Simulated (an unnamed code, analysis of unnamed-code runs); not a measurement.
# Can an added hole hop between O atoms in Li5SbO5 (C2/m)?, part 2 of 3

Question: does an added hole stay on the O atom where it is started in Li5SbO5 (C2/m), and if so, how high is the barrier for a hop to another O site nearby? Model: a cell of 88 host atoms.

unnamed code; plane-wave PAW DFT, PBEsol+U; relaxation of all atoms of a supercell at fixed charge in a uniform background; PAW set soft_1.

So far. Step 2 (The cell without the carrier): The largest displacement from an ideal site is 0.080 Å.

### Step 3. The hole on the first site

The nearest neighbour or neighbours of the site start displaced and the site's starting moment is changed by the carrier's spin, since a carrier doesn't trap itself in the undistorted lattice.

A.relax/input.yaml

```yaml
crystal:
  lattice:
    - [9.66988328, -4.02806363, -0.00432597]
    - [9.66988328, 4.02806363, -0.00432597]
    - [-3.76088985, 0.0, 10.97124314]
  atoms:
    - { symbol: Li, position: [0.139462, 0.140258, 0.325974] }
    - { symbol: Li, position: [-0.000319, 0.000136, 0.250226] }
    - { symbol: Li, position: [0.345203, 0.346159, 0.43219] }
    - { symbol: Li, position: [0.153987, 0.154662, 0.068098] }
    - { symbol: Li, position: [0.359688, 0.360593, 0.174303] }
    - { symbol: Sb, position: [-0.000394, 0.000425, 0.000167] }
    - { symbol: O, position: [0.070806, 0.071691, 0.414166] }
    - { symbol: O, position: [0.249576, 0.250356, 8.8e-05] }
    - { symbol: O, position: [0.421289, 0.422514, 0.344121] }
    - { symbol: O, position: [0.078023, 0.078272, 0.156172] }
    - { symbol: O, position: [0.428412, 0.429149, 0.086178] }
    - { symbol: Li, position: [0.13952, 0.140363, 0.826076] }
    - { symbol: Li, position: [-0.000433, 0.000549, 0.750155] }
    - { symbol: Li, position: [0.345317, 0.346078, 0.932155] }
    - { symbol: Li, position: [0.153875, 0.154801, 0.568177] }
    - { symbol: Li, position: [0.359671, 0.360405, 0.67421] }
    - { symbol: Sb, position: [-0.00036, 0.000395, 0.500174] }
    - { symbol: O, position: [0.07089, 0.071607, 0.914142] }
    - { symbol: O, position: [0.249698, 0.250498, 0.500333] }
    - { symbol: O, position: [0.421771, 0.422018, 0.844096] }
    - { symbol: O, position: [0.077523, 0.078754, 0.656228] }
    - { symbol: O, position: [0.428294, 0.429243, 0.586171] }
    - { symbol: Li, position: [0.139448, 0.640278, 0.325957] }
    - { symbol: Li, position: [-0.000357, 0.50031, 0.250145] }
    - { symbol: Li, position: [0.328674, 0.865971, 0.433423] }
    - { symbol: Li, position: [0.153947, 0.654771, 0.068127] }
    - { symbol: Li, position: [0.359712, 0.86072, 0.174424] }
    - { symbol: Sb, position: [-0.000383, 0.500425, 0.000157] }
    - { symbol: O, position: [0.070873, 0.571619, 0.414147] }
    - { symbol: O, position: [0.24944, 0.750225, -0.000124] }
    - { symbol: O, position: [0.421347, 0.922431, 0.344169] }
    - { symbol: O, position: [0.077831, 0.57842, 0.1562] }
    - { symbol: O, position: [0.42842, 0.929178, 0.086171] }
    - { symbol: Li, position: [0.139552, 0.640454, 0.826151] }
    - { symbol: Li, position: [-0.000343, 0.500574, 0.750127] }
    - { symbol: Li, position: [0.345332, 0.846047, 0.932115] }
    - { symbol: Li, position: [0.153944, 0.654712, 0.56822] }
    - { symbol: Li, position: [0.359733, 0.86037, 0.674185] }
    - { symbol: Sb, position: [-0.000382, 0.500399, 0.500151] }
    - { symbol: O, position: [0.070913, 0.571632, 0.914161] }
    - { symbol: O, position: [0.249789, 0.750571, 0.50038] }
    - { symbol: O, position: [0.421602, 0.922188, 0.844097] }
    - { symbol: O, position: [0.07762, 0.578637, 0.656232] }
    - { symbol: O, position: [0.42842, 0.929138, 0.5862] }
    - { symbol: Li, position: [0.639561, 0.140485, 0.32621] }
    - { symbol: Li, position: [0.499691, 0.000606, 0.250124] }
    - { symbol: Li, position: [0.865171, 0.329455, 0.433262] }
    - { symbol: Li, position: [0.653883, 0.154827, 0.068218] }
    - { symbol: Li, position: [0.859662, 0.36042, 0.174172] }
    - { symbol: Sb, position: [0.499619, 0.00043, 0.000157] }
    - { symbol: O, position: [0.570849, 0.071658, 0.414139] }
    - { symbol: O, position: [0.749755, 0.250596, 0.000433] }
    - { symbol: O, position: [0.921622, 0.422149, 0.344086] }
    - { symbol: O, position: [0.577679, 0.078617, 0.156235] }
    - { symbol: O, position: [0.928324, 0.429213, 0.086148] }
    - { symbol: Li, position: [0.639464, 0.140234, 0.825947] }
    - { symbol: Li, position: [0.499637, 0.000233, 0.750183] }
    - { symbol: Li, position: [0.84522, 0.346159, 0.932192] }
    - { symbol: Li, position: [0.653919, 0.154753, 0.568108] }
    - { symbol: Li, position: [0.859798, 0.360598, 0.674392] }
    - { symbol: Sb, position: [0.499613, 0.000416, 0.500169] }
    - { symbol: O, position: [0.570803, 0.071701, 0.914158] }
    - { symbol: O, position: [0.749446, 0.250193, 0.4999] }
    - { symbol: O, position: [0.921441, 0.422375, 0.84413] }
    - { symbol: O, position: [0.577865, 0.078417, 0.656172] }
    - { symbol: O, position: [0.928381, 0.429167, 0.586153] }
    - { symbol: Li, position: [0.644998, 0.645906, 0.319533] }
    - { symbol: Li, position: [0.493907, 0.49502, 0.237676] }
    - { symbol: Li, position: [0.845346, 0.846032, 0.432165] }
    - { symbol: Li, position: [0.653848, 0.654828, 0.06818] }
    - { symbol: Li, position: [0.859616, 0.860503, 0.17423] }
    - { symbol: Sb, position: [0.4996, 0.500429, 0.000164] }
    - { symbol: O, position: [0.570912, 0.571588, 0.414154], spin: 1.0 }
    - { symbol: O, position: [0.749711, 0.750522, 0.000265] }
    - { symbol: O, position: [0.921766, 0.922025, 0.344099] }
    - { symbol: O, position: [0.577469, 0.578822, 0.156209] }
    - { symbol: O, position: [0.928353, 0.929211, 0.08619] }
    - { symbol: Li, position: [0.639528, 0.640184, 0.825965] }
    - { symbol: Li, position: [0.499622, 0.50021, 0.750189] }
    - { symbol: Li, position: [0.845227, 0.846171, 0.932235] }
    - { symbol: Li, position: [0.660239, 0.660858, 0.579891] }
    - { symbol: Li, position: [0.85971, 0.860582, 0.67432] }
    - { symbol: Sb, position: [0.494129, 0.494896, 0.506725] }
    - { symbol: O, position: [0.570803, 0.571691, 0.914141] }
    - { symbol: O, position: [0.749569, 0.750333, 0.500014] }
    - { symbol: O, position: [0.921223, 0.922548, 0.844149] }
    - { symbol: O, position: [0.57801, 0.578253, 0.656191] }
    - { symbol: O, position: [0.928465, 0.929097, 0.586173] }
total_charge: 1
basis:
  ecutwfc: 420
  xc_grid: 2
hamiltonian:
  xc: pbesol
  hubbard:
    sites: [{ species: O, l: p, u_eff: 7.0 }]
    projectors: ortho-atomic
  pseudopotentials: { kind: paw, paw: { folder: soft_1 }, xc_functional: pbe }
kpoints:
  mp_grid: { grid: [1, 1, 1] }
magnetization:
  spin_polarized: true
  initial_magnetization: 1
  spin_locking: { lock_magnetization: hard }
scf:
  occupations: { method: fermi_dirac, width: 0.01 }
  max_iter: 120
  lower_state_search: "off"
output:
  forces: true
relax:
  f_tol: 0.015
  max_steps: 70
  escape_saddle: false
checkpoint:
  write: "../A.relax.run"
  compress: false
  write_wavefunctions: true
  write_every: 100000
```

Run with:

```sh
$ dft run input.yaml --threads 8 --pin off --max-ram 18841MiB --backend cpu --events-out ev --progress --plain --runs-dir out
```

Numbers of over 12 decimals in the logs are rounded to 6 here.

Output:

```text
[...]
Crystal: 88 atoms, lattice volume = 854.549 Å³
Basis set: ecut = 420 eV, 16727 PW (Γ), exchange–correlation on 144×144×160 points (8 copies of the dense FFT grid, shifted against one another)
Bands: 328, of which v1, the nominal top of the filled ones, is band 240 counted from 1 (239 counted from 0)
Symmetry: 1 space group operations
[...]
k-points: 1
[...]
Starting moments: Σ|m| = 1 μB on 1 of 88 sites
[...]
SCF iter   1: F=—  HF=-81783.195626 eV  |F-HF|=—  |Δ(HF+E_count)|=         —  Δρ=4.52e-2 (↑4.39e-2 ↓4.52e-2)  dr2=7.64e1  dr2_m=2.72e-1  M=1.000 μB ∫|m|=1.245 μB  β_m=0.30  ethr=3.10e-3  ⟨swp⟩=5.0  Hψ=2594  notcnv=0  defer=117
[...]
spin=Collinear: Resta preconditioning applied to the charge; magnetization (m = ρ↑ − ρ↓) channel mixes plain (no charge-response kernel on spin).
SCF iter   2: F=—  HF=-81794.426370 eV  |F-HF|=—  |Δ(HF+E_count)|=    1.12e1  Δρ=2.89e-2 (↑2.76e-2 ↓2.89e-2)  dr2=3.13e1  dr2_m=1.85e-1  M=1.000 μB ∫|m|=1.184 μB  β_m=0.57  ethr=3.10e-3  ⟨swp⟩=3.0  Hψ=960  notcnv=0  defer=164
[...]
SCF iter  10: F=-81809.071744 eV  HF=-81809.071737 eV  |F-HF|=6.22e-6  |Δ(HF+E_count)|=   5.40e-5  Δρ=1.20e-5 (↑1.20e-5 ↓9.69e-6)  dr2=3.25e-6  dr2_m=6.43e-8  M=1.000 μB ∫|m|=1.085 μB  ethr=1.17e-9  ⟨swp⟩=4.0  Hψ=1771  notcnv=0
SCF 1 converged in 10 iterations: F = -81809.071744 eV  dr2 = 3.25e-6
[...]
relax step   1: F+E_penalty+E_count = -81809.07174367 eV  Δ(F+E_penalty+E_count) = +0.000e0 eV  max|allowed force component| = 2.711e0 eV/Å  Δτ_max = 0.0000 Å  (10 SCF iters, dr2 threshold 5.63e-6 eV, accepted)
[...]
relax step   2: F+E_penalty+E_count = -81809.45913039 eV  Δ(F+E_penalty+E_count) = -3.874e-1 eV  max|allowed force component| = 6.456e-1 eV/Å  Δτ_max = 0.0590 Å  (5 SCF iters, dr2 threshold 1.00e-4 eV, accepted)
relax step   3: F+E_penalty+E_count = -81809.54528828 eV  Δ(F+E_penalty+E_count) = -8.616e-2 eV  max|allowed force component| = 1.652e-1 eV/Å  Δτ_max = 0.0392 Å  (5 SCF iters, dr2 threshold 2.61e-5 eV, accepted)
relax step   4: F+E_penalty+E_count = -81809.56787046 eV  Δ(F+E_penalty+E_count) = -2.258e-2 eV  max|allowed force component| = 2.032e-1 eV/Å  Δτ_max = 0.0230 Å  (6 SCF iters, dr2 threshold 1.71e-6 eV, accepted)
relax step   5: F+E_penalty+E_count = -81809.57504312 eV  Δ(F+E_penalty+E_count) = -7.173e-3 eV  max|allowed force component| = 9.691e-2 eV/Å  Δτ_max = 0.0165 Å  (5 SCF iters, dr2 threshold 2.70e-6 eV, accepted)
relax step   6: F+E_penalty+E_count = -81809.55452431 eV  Δ(F+E_penalty+E_count) = +2.052e-2 eV  max|allowed force component| = 5.227e-1 eV/Å  Δτ_max = 0.0804 Å  (7 SCF iters, dr2 threshold 2.14e-6 eV, rejected (line search))
relax step   7: F+E_penalty+E_count = -81809.58005498 eV  Δ(F+E_penalty+E_count) = -5.012e-3 eV  max|allowed force component| = 5.479e-2 eV/Å  Δτ_max = 0.0349 Å  (8 SCF iters, accepted)
relax step   8: F+E_penalty+E_count = -81809.58053043 eV  Δ(F+E_penalty+E_count) = -4.755e-4 eV  max|allowed force component| = 3.856e-2 eV/Å  Δτ_max = 0.0088 Å  (5 SCF iters, dr2 threshold 6.83e-7 eV, accepted)
relax step   9: F+E_penalty+E_count = -81809.58091110 eV  Δ(F+E_penalty+E_count) = -3.807e-4 eV  max|allowed force component| = 9.982e-3 eV/Å  Δτ_max = 0.0057 Å  (5 SCF iters, dr2 threshold 4.75e-7 eV, accepted)
iter 1 solved again at ethr=2.67e-11 eV; its pass at ethr=3.10e-3 eV (dr2=1.28e-7 eV) is discarded
[...]
SCF iter   2: F=-81809.580911 eV  HF=-81809.580911 eV  |F-HF|=1.71e-8  |Δ(HF+E_count)|=   2.39e-9  Δρ=1.27e-6 (↑1.20e-6 ↓1.27e-6)  dr2=4.96e-8  dr2_m=2.81e-10  M=1.000 μB ∫|m|=1.082 μB  ethr=2.09e-11  ⟨swp⟩=2.0  Hψ=1830  notcnv=0
SCF 10 converged in 2 iterations: F = -81809.580911 eV  dr2 = 4.96e-8
relax step  10: F+E_penalty+E_count = -81809.58091113 eV  Δ(F+E_penalty+E_count) = -3.268e-8 eV  max|allowed force component| = 9.980e-3 eV/Å  Δτ_max = 0.0000 Å  (2 SCF iters, accepted)
NSCF: frozen V_eff on 1 k-points
[...]
SCF converged after 2 iterations
Magnetization: 1.0000 μB (240.0000 up, 239.0000 down)
Absolute magnetization: 1.0810 μB (∫|ρ↑−ρ↓|, with the PAW one-centre terms)
[...]
Per-site moments (μB) at R_I (Å): [(-4.071931142825718e-6, 0.788719), (1.9584445243330672e-6, 0.800371), (-1.3925839654913784e-5, 0.827727), [... 85 left out ...]
Free energy (F): -81809.580911 eV
[...]
Internal energy: -81809.580911 eV  (E = F + TS)
E sigma→0 (E₀):  -81809.580911 eV
Fermi energy:    4.672162 (↑ 5.515708, ↓ 4.669348) eV
[...]
--- Forces (eV/Å), atoms counted from 1 ---
  atom   1  Li    -0.00154090     0.00007759    -0.00460193
  atom   2  Li    -0.00363107     0.00003620    -0.00069747
  [... 22 atoms left out ...]
  atom  25  Li     0.00531922     0.00193665    -0.00213289
  [... 1 atom left out ...]
  atom  27  Li    -0.00125905     0.00045533    -0.00036650
  [... 3 atoms left out ...]
  atom  31  O     -0.00183072     0.00252195    -0.00060388
  [... 15 atoms left out ...]
  atom  47  Li     0.00528217    -0.00191515    -0.00196657
  [... 1 atom left out ...]
  atom  49  Li    -0.00103939    -0.00033358     0.00007391
  [... 3 atoms left out ...]
  atom  53  O     -0.00186339    -0.00246527    -0.00050828
  [... 13 atoms left out ...]
  atom  67  Li    -0.00090225     0.00003154     0.00615445
  atom  68  Li     0.00311937    -0.00001890     0.00556034
  [... 4 atoms left out ...]
  atom  73  O     -0.00320425     0.00008308    -0.00442159
  [... 2 atoms left out ...]
  atom  76  O     -0.00023732    -0.00024117    -0.00340119
  [... 12 atoms left out ...]
  max |Σ_I F_I| component: 3.47e-5 eV/Å
--- Band table (eV) ---
[...]
Occupation matrices written to <dir>
--- Relaxed structure (10 steps of the walk, 9 accepted, 0 SCFs on fresh bases) ---
  F+E_penalty+E_count = -81809.58091113 eV   max|allowed force component| = 9.980e-3 eV/Å
  atoms:
    - { symbol: Li, position: [0.140261, 0.141028, 0.321974] }
    - { symbol: Li, position: [2.1592374155381122e-5, 0.000714, 0.247682] }
    [... 22 atoms left out ...]
    - { symbol: Li, position: [0.323366, 0.875322, 0.435482] }
    [... 1 atom left out ...]
    - { symbol: Li, position: [0.357591, 0.860777, 0.172455] }
    [... 3 atoms left out ...]
    - { symbol: O, position: [0.419566, 0.922068, 0.345208] }
    [... 15 atoms left out ...]
    - { symbol: Li, position: [0.874500, 0.324189, 0.435437] }
    [... 1 atom left out ...]
    - { symbol: Li, position: [0.859902, 0.358275, 0.172307] }
    [... 3 atoms left out ...]
    - { symbol: O, position: [0.921276, 0.420361, 0.345172] }
    [... 13 atoms left out ...]
    - { symbol: Li, position: [0.646187, 0.646993, 0.319728] }
    - { symbol: Li, position: [0.495439, 0.496411, 0.241981] }
    [... 4 atoms left out ...]
    - { symbol: O, position: [0.575238, 0.575983, 0.410574] }
    [... 2 atoms left out ...]
    - { symbol: O, position: [0.576614, 0.577722, 0.157200] }
    [... 12 atoms left out ...]
```

Run time: 58 s. Hardware: 8 threads of Arm Neoverse V2, shared host; peak memory 2 GiB.

The steps of the relaxation:

| step | energy less that of the first step (eV) | largest force component (eV/Å) |
| --- | --- | --- |
| 1 | 0.0000 | 2.7107 |
| 2 | -0.3874 | 0.6456 |
| 3 | -0.4735 | 0.1652 |
| 4 | -0.4961 | 0.2032 |
| 5 | -0.5033 | 0.0969 |
| 6 | -0.4828 | 0.5227 |
| 7 | -0.5083 | 0.0548 |
| 8 | -0.5088 | 0.0386 |
| 9 | -0.5092 | 0.0100 |
| 10 | -0.5092 | 0.0100 |

Relaxation step 6 was tried and not accepted.

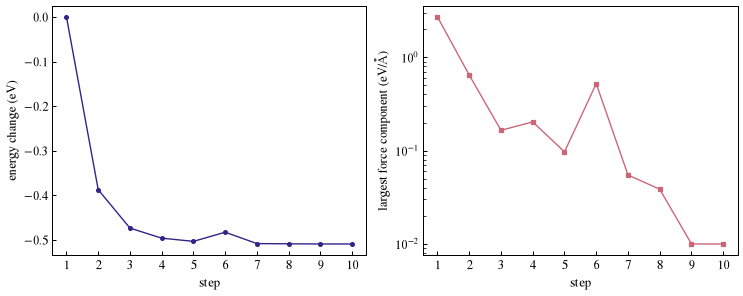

Energy and largest force along the relaxation.

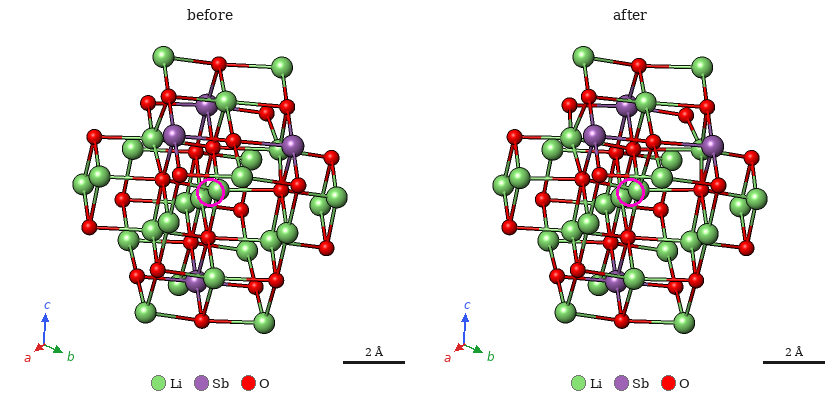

Before and after: the atoms that start within 5 Å of the centre. Li79, which moves most, is ringed if it is among them. A ring with no atom in it marks the empty centre.

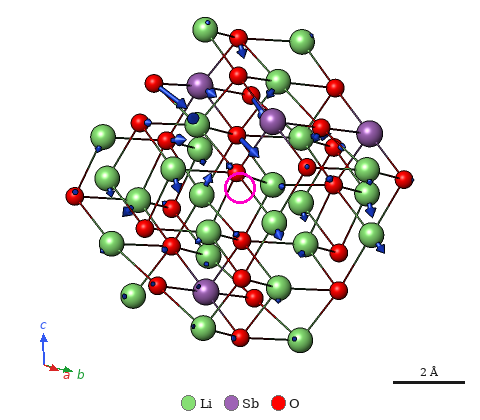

Displacements in the relaxation near the centre, exaggerated; the longest in the cell stands for 0.15 Å. A ring marks the centre wherever it is empty.

The atoms that moved most (Å):

```
atom      dx      dy      dz  length
Li79  -0.129   0.000   0.077   0.150
 O63   0.113   0.034  -0.043   0.126
 O41   0.110  -0.034  -0.046   0.124
 O73   0.098   0.000  -0.039   0.105
Li59  -0.074  -0.035   0.041   0.091
Li37  -0.074   0.034   0.040   0.090
Li15   0.029   0.000   0.075   0.081
 Li3  -0.070   0.000   0.016   0.071
```

The moves above count from the input, in which the site's nearest neighbours were already displaced; the distances below compare with the cell without the carrier.

Distances from O73 without and with the hole:

```
atom  without (Å)  with (Å)
Li67         1.92      1.98
Sb83         1.95      2.15
Li68         1.95      2.06
Li81         1.98      2.07
Li47         2.06      2.27
Li25         2.06      2.27
```

The largest changes of the moments are 0.78 μB on O73, 0.01 μB on O63 and 0.01 μB on O41. The largest part sits on the chosen site.

### Step 4. The hole on the second site

The same start is made on the second site, to get the end of the hop.

B.relax/input.yaml

```yaml
crystal:
  lattice:
    - [9.66988328, -4.02806363, -0.00432597]
    - [9.66988328, 4.02806363, -0.00432597]
    - [-3.76088985, 0.0, 10.97124314]
  atoms:
    - { symbol: Li, position: [0.139462, 0.140258, 0.325974] }
    - { symbol: Li, position: [-0.000319, 0.000136, 0.250226] }
[... 22 atom lines left out ...]
    - { symbol: Li, position: [0.345294, 0.846097, 0.432237] }
[... 21 atom lines left out ...]
    - { symbol: Li, position: [0.845297, 0.346076, 0.432075] }
[... 19 atom lines left out ...]
    - { symbol: Li, position: [0.644447, 0.645356, 0.339038] }
    - { symbol: Li, position: [0.493923, 0.495036, 0.256634] }
[... 4 atom lines left out ...]
    - { symbol: O, position: [0.570912, 0.571588, 0.414154] }
[... 2 atom lines left out ...]
    - { symbol: O, position: [0.577469, 0.578822, 0.156209], spin: 1.0 }
[... 11 atom lines left out ...]
    - { symbol: O, position: [0.928465, 0.929097, 0.586173] }
total_charge: 1
basis:
  ecutwfc: 420
  xc_grid: 2
hamiltonian:
  xc: pbesol
  hubbard:
    sites: [{ species: O, l: p, u_eff: 7.0 }]
    projectors: ortho-atomic
  pseudopotentials: { kind: paw, paw: { folder: soft_1 }, xc_functional: pbe }
kpoints:
  mp_grid: { grid: [1, 1, 1] }
magnetization:
  spin_polarized: true
  initial_magnetization: 1
  spin_locking: { lock_magnetization: hard }
scf:
  occupations: { method: fermi_dirac, width: 0.01 }
  max_iter: 120
  lower_state_search: "off"
output:
  forces: true
relax:
  f_tol: 0.015
  max_steps: 70
  escape_saddle: false
checkpoint:
  write: "../B.relax.run"
  compress: false
  write_wavefunctions: true
  write_every: 100000
```

Output:

```text
[...]
Crystal: 88 atoms, lattice volume = 854.549 Å³
Basis set: ecut = 420 eV, 16727 PW (Γ), exchange–correlation on 144×144×160 points (8 copies of the dense FFT grid, shifted against one another)
Bands: 328, of which v1, the nominal top of the filled ones, is band 240 counted from 1 (239 counted from 0)
Symmetry: 1 space group operations
[...]
k-points: 1
[...]
Starting moments: Σ|m| = 1 μB on 1 of 88 sites
[...]
SCF iter   1: F=—  HF=-81783.623417 eV  |F-HF|=—  |Δ(HF+E_count)|=         —  Δρ=4.54e-2 (↑4.39e-2 ↓4.54e-2)  dr2=7.66e1  dr2_m=2.73e-1  M=1.000 μB ∫|m|=1.275 μB  β_m=0.30  ethr=3.10e-3  ⟨swp⟩=5.0  Hψ=2589  notcnv=0  defer=115
[...]
F+E_penalty+E_count = -81810.00499059 eV   max|allowed force component| = 1.304e-2 eV/Å
  atoms:
    - { symbol: Li, position: [0.140380, 0.141175, 0.332977] }
    - { symbol: Li, position: [-0.001799, -0.001061, 0.253668] }
[...]
- { symbol: Li, position: [0.342874, 0.845780, 0.432638] }
    [... 1 atom left out ...]
    - { symbol: Li, position: [0.336557, 0.896772, 0.178365] }
[...]
- { symbol: O, position: [0.416048, 0.924967, 0.343666] }
[...]
- { symbol: Li, position: [0.844975, 0.343678, 0.432597] }
    [... 1 atom left out ...]
    - { symbol: Li, position: [0.895932, 0.337307, 0.178313] }
[...]
- { symbol: O, position: [0.924175, 0.416856, 0.343642] }
    [... 13 atoms left out ...]
    - { symbol: Li, position: [0.646319, 0.647152, 0.342146] }
    - { symbol: Li, position: [0.492275, 0.493141, 0.256729] }
    [... 4 atoms left out ...]
    - { symbol: O, position: [0.569656, 0.570415, 0.413359] }
    [... 2 atoms left out ...]
    - { symbol: O, position: [0.582456, 0.583335, 0.160367] }
    [... 12 atoms left out ...]
[key lines of the parts left out:]
SCF converged after 5 iterations
Magnetization: 1.0000 μB (240.0000 up, 239.0000 down)
Free energy (F): -81810.004991 eV
Fermi energy:    4.916548 (↑ 5.511500, ↓ 4.913716) eV
```

Elapsed: 67 s, on 8 threads; peak memory 2 GiB; 8.2 min of CPU time.

Distances from O76 without and with the hole:

```csv
atom,without (Å),with (Å)
Li67,1.94,2.07
Sb72,1.94,2.14
Li70,2.05,2.13
Li27,2.10,2.34
Li49,2.10,2.34
Li68,2.13,2.36
```

The largest changes of the moments are 0.81 μB on O76, 0.01 μB on O52 and 0.01 μB on O30. The largest part sits on the chosen site.

(Part 2 of 3 ends here.)

[Logs are printed without paths, hosts, clocks, repeated set-up lines and the standing remarks that a program may print on its own settings, such as how far it seeks lower states.]

[Hosts, paths, dates, database ids (printed as entryN), source tags and the programs' standing remarks are cut or masked in the printed files.]
